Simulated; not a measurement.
# Ca_Li in LiF (Fm-3m), charge −1, part 2 of 2

Aim: the structure, spin and electronic states of Ca_Li in LiF (Fm-3m) with charge −1. The model is a cell of 54 host atoms with 1 Li taken out and 1 Ca put in.

Plane-wave PAW DFT, PBEsol; relaxation and single points of a defect supercell at fixed charge in a uniform background.

So far: The starting structure; Relaxation, PBEsol.

## 2. Relaxation, PBEsol (continued)

Level of this step: plane-wave PAW DFT, PBEsol; relaxation of all atoms of a defect supercell at fixed charge in a uniform background; PAW set soft_1.

Relaxation path:

| step | energy less that of the first step (eV) | largest force component (eV/Å) |
| --- | --- | --- |
| 1 | 0.0000 | 3.4925 |
| 2 | -1.4095 | 1.5673 |
| 3 | -2.2999 | 0.4638 |
| 4 | -2.3911 | 0.6534 |
| 5 | -2.5518 | 0.1699 |
| 6 | -2.4495 | 0.5130 |
| 7 | -2.6091 | 0.1097 |
| 8 | -2.6308 | 0.0999 |
| 9 | -2.6368 | 0.2008 |
| 10 | -2.6566 | 0.0738 |
| 11 | -2.6638 | 0.0477 |
| 12 | -2.6659 | 0.0220 |
| 13 | -2.6669 | 0.0433 |
| 14 | -2.6664 | 0.0556 |
| 15 | -2.6704 | 0.0266 |
| 16 | -2.6696 | 0.0764 |
| 17 | -2.6720 | 0.0231 |
| 18 | -2.6720 | 0.0330 |
| 19 | -2.6717 | 0.0234 |
| 20 | -2.6725 | 0.0076 |

Relaxation steps 6, 14, 16, 19 were tried and not accepted.

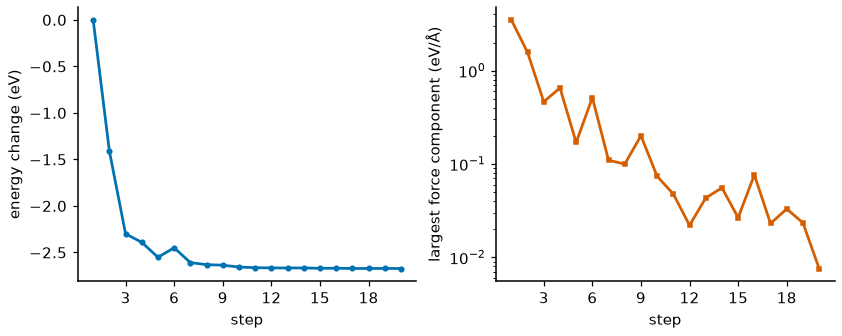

Energy and largest force along the relaxation.

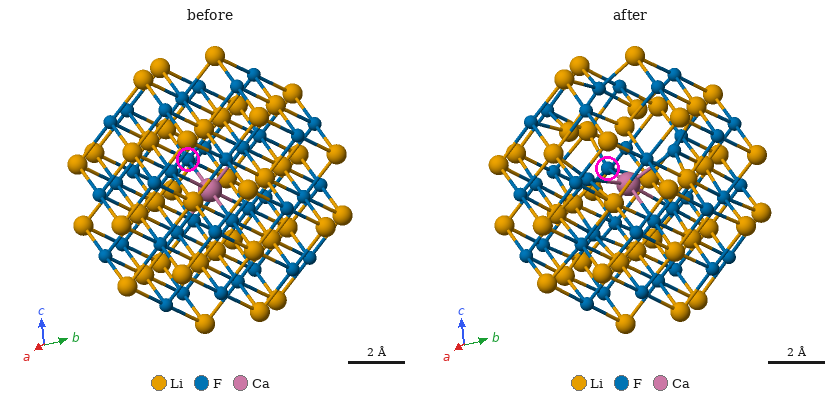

Before and after: the atoms that start within 5 Å of the centre. F28, which moves most, is ringed if it is among them.

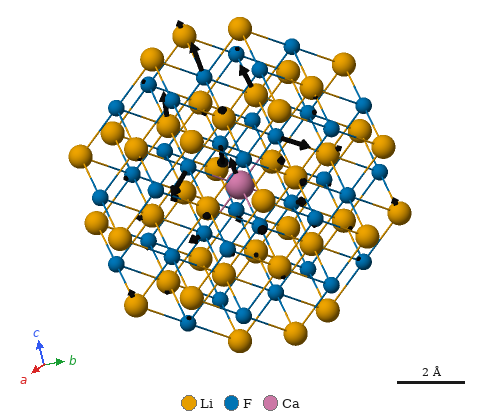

Displacements in the relaxation from the typed sites near the centre, exaggerated, the mean shift taken out; the longest in the cell stands for 0.56 Å.

The atoms that moved most (Å, from the sites as typed, ahead of the random displacement, the mean shift of all atoms taken out):

| atom | dx | dy | dz | length |
| --- | --- | --- | --- | --- |
| F28 | -0.372 | -0.371 | -0.182 | 0.556 |
| F46 | -0.235 | 0.188 | 0.313 | 0.434 |
| F34 | 0.188 | -0.235 | 0.313 | 0.434 |
| F30 | 0.190 | 0.189 | -0.301 | 0.403 |
| Li47 | 0.244 | 0.163 | -0.172 | 0.340 |
| Li35 | 0.163 | 0.243 | -0.172 | 0.339 |
| Ca51 | 0.114 | 0.114 | -0.162 | 0.229 |
| F44 | -0.167 | 0.042 | -0.047 | 0.178 |

The largest force component ends at 0.0076 eV/Å, within the tolerance of 0.02 eV/Å. The energy fell by 2.67 eV, counted from the randomly displaced start.

Neighbours of Ca51 at the end:

```
atom  distance (Å)
 F28         2.136
 F46         2.159
 F34         2.159
 F44         2.288
 F32         2.288
 F50         2.322
Li53         2.820
Li47         2.877
Li35         2.877
 Li9         2.928
Li21         2.928
Li45         2.929
Li33         2.929
```

## 3. Single point on the relaxed structure

The relaxed structure is kept and the sampling changed to a 2×2×2 shifted mesh. This run also reports how far each state near the gap is spread.

The sampling is now a 2×2×2 shifted mesh.

The input, qm1.point/input.yaml:

```yaml
crystal:
  checkpoint: "../qm1.relax.run"
  host: checkpoint
total_charge: -1
basis:
  ecutwfc: 420
  xc_grid: 2
hamiltonian:
  xc: pbesol
  pseudopotentials: { kind: paw, paw: { folder: soft_1 }, xc_functional: pbe }
kpoints:
  mp_grid: { grid: [2, 2, 2], shift: [0.5, 0.5, 0.5] }
scf:
  occupations: { method: fermi_dirac, width: 0.01 }
  max_iter: 80
output:
  forces: true
  eigenvalues: true
  charged_corrections:
    epsilon: 2.09
    static_epsilon: 9.46
    defect_position: [0.666667, 0.666667, 0.333333]
  eigenstates: { localisation: true }
  populations: true
  band_densities: [{ bands: [v1, v1] }, { bands: [c1, c1] }]
  write_density: true
  write_potential: true
  volumetric_format: npy
checkpoint:
  read: "../qm1.relax.run"
  write: "../qm1.point.run"
  compress: false
  write_wavefunctions: false
  write_every: 100000
```

The run is started by

```sh
> dft run input.yaml --threads 4 --pin off --max-ram 7536MiB --backend cpu --events-out ev --progress --plain --runs-dir out
```

Numbers of over 12 decimals in the logs are rounded to 6 here.

Output:

```text
[...]
crystal.checkpoint: the structure is that of <dir>, a `relax` run, at its step 20: its result, under pbesol at a charge of -1 e; 54 atoms read, 0 with a starting moment; crystal.structure_sha256 for this input is
[...]
Crystal: 54 atoms, lattice volume = 434.138 Å³
Basis set: ecut = 420 eV, 8441 PW (Γ), exchange–correlation on 120×120×120 points (8 copies of the dense FFT grid, shifted against one another)
Bands: 193, of which v1, the nominal top of the filled ones, is band 139 counted from 1 (138 counted from 0)
Symmetry: 1 space group operations
[...]
k-points: 4 of 8 (time reversal used)
[...]
Stability of the state it starts from, as read at its close in the unpolarized treatment: not read negative (Ritz values of 1 − χ₀K, real part plus size of imaginary part, from 1.1 to 1.2, by its mixing steps under no symmetry)
[...]
iter 1 solved again at ethr=2.55e-5 eV; its pass at ethr=3.10e-3 eV (dr2=7.09e-2 eV) is discarded
[...]
SCF iter   7: F=-28753.426615 eV  HF=-28753.426615 eV  |F-HF|=4.25e-8  |Δ(HF+E_count)|=   1.85e-7  Δρ=5.51e-6  dr2=9.67e-8  ethr=3.60e-11  ⟨swp⟩=18.5  Hψ=5905  notcnv=0
SCF 1 converged in 7 iterations: F = -28753.426615 eV  dr2 = 9.67e-8
[...]
SCF converged after 7 iterations
Free energy (F): -28753.426615 eV
[...]
Internal energy: -28753.426615 eV  (E = F + TS)
E sigma→0 (E₀):  -28753.426615 eV
Fermi energy:    10.587342 eV
[...]
--- Forces (eV/Å), atoms counted from 1 ---
  atom   1  Li    -0.00641542    -0.00635521    -0.01694940
  atom   2  F      0.00589112     0.00575760    -0.00248931
  [... 10 atoms left out ...]
  atom  13  Li     0.02210185    -0.00810752    -0.02851257
  [... 14 atoms left out ...]
  atom  28  F     -0.06625552    -0.06637837    -0.03447278
  [... 3 atoms left out ...]
  atom  32  F      0.00763004    -0.07442691     0.00702958
  [... 1 atom left out ...]
  atom  34  F      0.05746799    -0.09036351     0.09635211
  [... 2 atoms left out ...]
  atom  37  Li    -0.00815845     0.02320092    -0.02959544
  [... 6 atoms left out ...]
  atom  44  F     -0.07431149     0.00822670     0.00710746
  [... 1 atom left out ...]
  atom  46  F     -0.09106483     0.05815243     0.09706808
  [... 2 atoms left out ...]
  atom  49  Li     0.00724026     0.00726731    -0.00409702
  atom  50  F     -0.00544315    -0.00540967     0.07734804
  atom  51  Ca     0.04411018     0.04209136    -0.05444785
  [... 3 atoms left out ...]
  max |Σ_I F_I| component: 3.92e-5 eV/Å
--- Charged-cell corrections in eV (Makov–Payne, q = -1.000 e, ε = 2.090 of the electrons, 9.460 with the ions) ---
[...]
E_corr1          = +1.314032  (monopole, q²α_M/2εL)
  F Makov-Payne    = n/a  (the rows are of the electrons' constant alone; dft place-levels tells what screens the charge)
[...]
--- Band table (eV) ---
[...]
[... further k-points left out ...]
--- Löwdin populations: 54 sites ---
  site symbol       q [e]
     0     Li      2.2245
     1      F      7.7241
  [... 10 atoms left out ...]
    12     Li      2.2443
  [... 14 atoms left out ...]
    27      F      7.7456
  [... 3 atoms left out ...]
    31      F      7.7312
  [... 1 atom left out ...]
    33      F      7.7423
  [... 2 atoms left out ...]
    36     Li      2.2443
  [... 6 atoms left out ...]
    43      F      7.7312
  [... 1 atom left out ...]
    45      F      7.7423
  [... 2 atoms left out ...]
    48     Li      2.2423
    49      F      7.7308
    50     Ca      8.5245
  [... 3 atoms left out ...]
  spilling = 0.007668 (of n_electrons = 278.000000)
--- Band densities, each state counted as filled ---
  window                                       electrons  max residual (eV)  cut levels
  bands: [v1, v1]                               2.000000             2.0e-9           0
  bands: [c1, c1]                               2.000000             7.4e-5           0
```

Wall time 23 s (4 threads of Arm Neoverse V2, shared host); peak memory 1.8 GiB.

Under PBEsol at a 2×2×2 shifted mesh the largest force component on this structure is 0.13 eV/Å, so it isn't at rest in these settings.

States next to the filling edge at the first k-point, on the run's own zero (eigenstates.tsv). The participation number counts the atoms that a state is spread over, of 54; bands count from 0.

| spin | band | energy (eV) | occupation | participation | largest share on | share |
| --- | --- | --- | --- | --- | --- | --- |
| both | 133 | 1.577 | 2.00 | 9.4 | F28 | 0.22 |
| both | 134 | 1.611 | 2.00 | 8.0 | F28 | 0.26 |
| both | 135 | 1.763 | 2.00 | 8.2 | F34 | 0.18 |
| both | 136 | 1.854 | 2.00 | 6.4 | F28 | 0.31 |
| both | 137 | 1.976 | 2.00 | 5.7 | F30 | 0.34 |
| both | 138 | 9.906 | 2.00 | 13.8 | Ca51 | 0.15 |
| both | 139 | 11.068 | 0.00 | 37.7 | Ca51 | 0.08 |
| both | 140 | 11.520 | 0.00 | 7.6 | Ca51 | 0.34 |
| both | 141 | 11.539 | 0.00 | 5.2 | Ca51 | 0.41 |
| both | 142 | 11.820 | 0.00 | 24.9 | Ca51 | 0.14 |
| both | 143 | 11.915 | 0.00 | 25.3 | Ca51 | 0.13 |

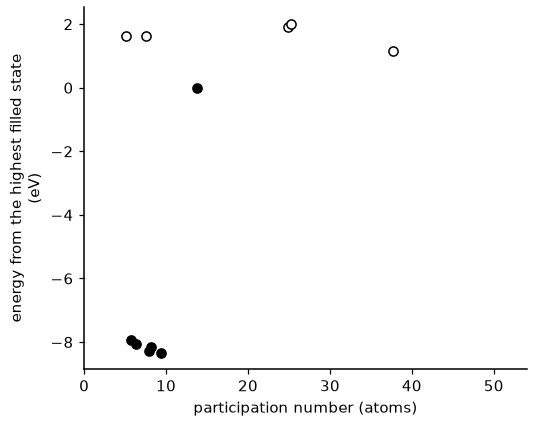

States next to the filling edge at the first k-point: energy against spread. Filled marks are occupied, open marks empty.

Under PBEsol at the first k-point of a 2×2×2 shifted mesh, the highest filled state is spread over 14 of 54 atoms, and the lowest empty one, 1.16 eV above it, is spread over 38 of 54 atoms.

Valence electrons by atom (Löwdin), nearest atoms first, with the excess over far atoms of the same element, which can also hold differences between inequivalent host sites (the log counts sites from 0):

```
atom  distance from the centre (Å)  electrons  excess
Ca51                          0.23      8.525       -
 F50                          2.16      7.731   0.004
 F32                          2.17      7.731   0.004
 F44                          2.17      7.731   0.004
 F34                          2.22      7.742   0.015
 F46                          2.23      7.742   0.015
 F28                          2.25      7.746   0.018
Li37                          2.83      2.244   0.016
```

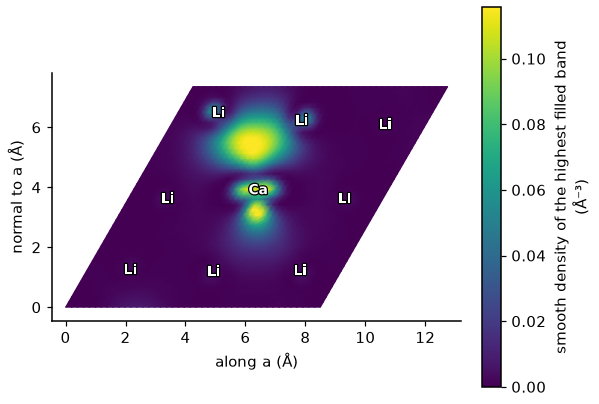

Smooth density of the highest filled band in the ac plane at fractional y = 0.667, through the centre, with atoms of Li and Ca within 0.45 Å of it.

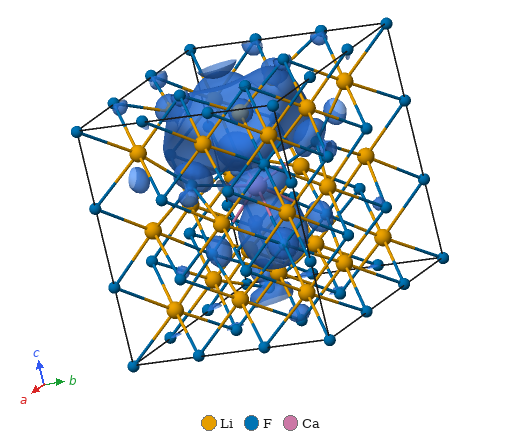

Surface of smooth density of the highest filled band = 0.016 Å⁻³, which holds about 70 % of the integral of its size. Bonds to atoms that aren't drawn are left out.

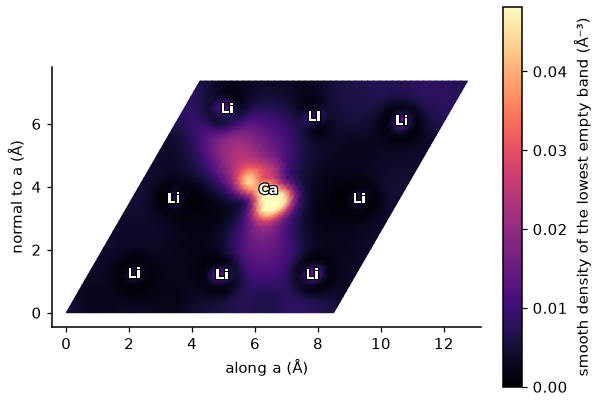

Smooth density of the lowest empty band in the ac plane at fractional y = 0.667, through the centre, with atoms of Li and Ca within 0.45 Å of it.

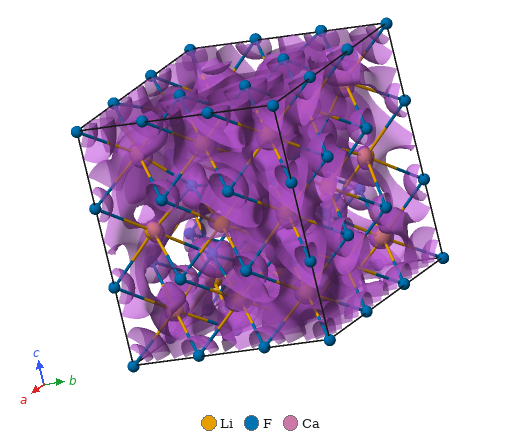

Surface of smooth density of the lowest empty band = 0.0046 Å⁻³, which holds about 70 % of the integral of its size. Bonds to atoms that aren't drawn are left out.

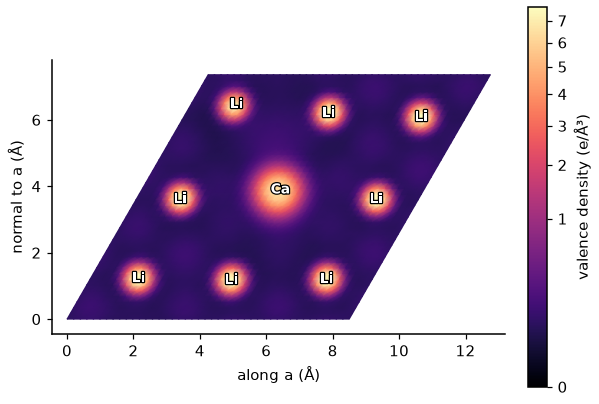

Valence density in the ac plane at fractional y = 0.667, through the centre, with atoms of Li and Ca within 0.45 Å of it. It is the smooth field of the valence electrons, not physical close to the nuclei. The colour scale is stretched toward low values.

From the caveats of place-levels on the PBEsol run of this state at a 2×2×2 shifted mesh, each cut to its opening words:

- charge −1: it parts from the run at its places by a charge that spreads by about 1.5 Å along one vector (1.2 Å or more is wide), by its potential at epsilon 2.09, taken [...]
- charge −1: its alignment with the host at atomic sites is doubtful: the cell is too small to show whether the defect's potential has decayed: take a larger one

## 4. Outcome

```
charge                                                                 : −1
total moment                                                           : none, the run has no spin polarisation
energy gained in the first finished relaxation of this state as set up : 2.67 eV, from the randomly displaced start
largest displacement from the ideal sites                              : 0.56 Å
neighbours of Ca51                                                     : F 2.14, F 2.16, F 2.16, F 2.29, F 2.29, F 2.32 Å
move of Ca51 off its site                                              : 0.23 Å
highest filled state at the first k-point                              : spread over 14 of 54 atoms
lowest empty state at the first k-point                                : 1.16 eV above it, spread over 38 of 54 atoms
```

What this shows: At charge −1 the cell relaxes by 2.67 eV from its start (a figure that depends in part on that start) in its first finished relaxation; after the last one (PBEsol) atoms stand up to 0.56 Å from the ideal sites; at the first k-point the highest filled state is spread over 14 of 54 atoms and the lowest empty one lies 1.16 eV above it. place-levels (PBEsol) holds charge −1 at 0 μB, and puts (0/−1) at 9.28 eV above the valence top, with a gap of 9.06 eV. The energy fell by 2.672 eV from the randomly displaced start; against the sites as typed, F28 ends farthest off, by 0.56 Å, once the mean shift is taken out. Against a neutral run at the same places, place-levels reads the difference in charge as wide (1.54 Å where it is widest against the cell, wide from 1.20 Å); the carrier so read can be that of either run. What this leaves open: the images are only 8.5 Å apart; PBEsol makes the gap too small and tends to spread out bound carriers; force components of up to 0.13 eV/Å remain in a run at the final settings.

[Logs are printed without paths, hosts, clocks, repeated set-up lines and the standing remarks that a program may print on its own settings, such as how far it seeks lower states.]

[Hosts, paths, dates, database ids (printed as entryN), source tags and the programs' standing remarks are cut or masked in the printed files.]

[A defect's name tells the site on which it was built; relaxed atoms can leave that site.]

[For some hosts the program warned that the k-mesh of the response run may be too coarse for force constants and the static dielectric constant; such warnings are not shown here.]
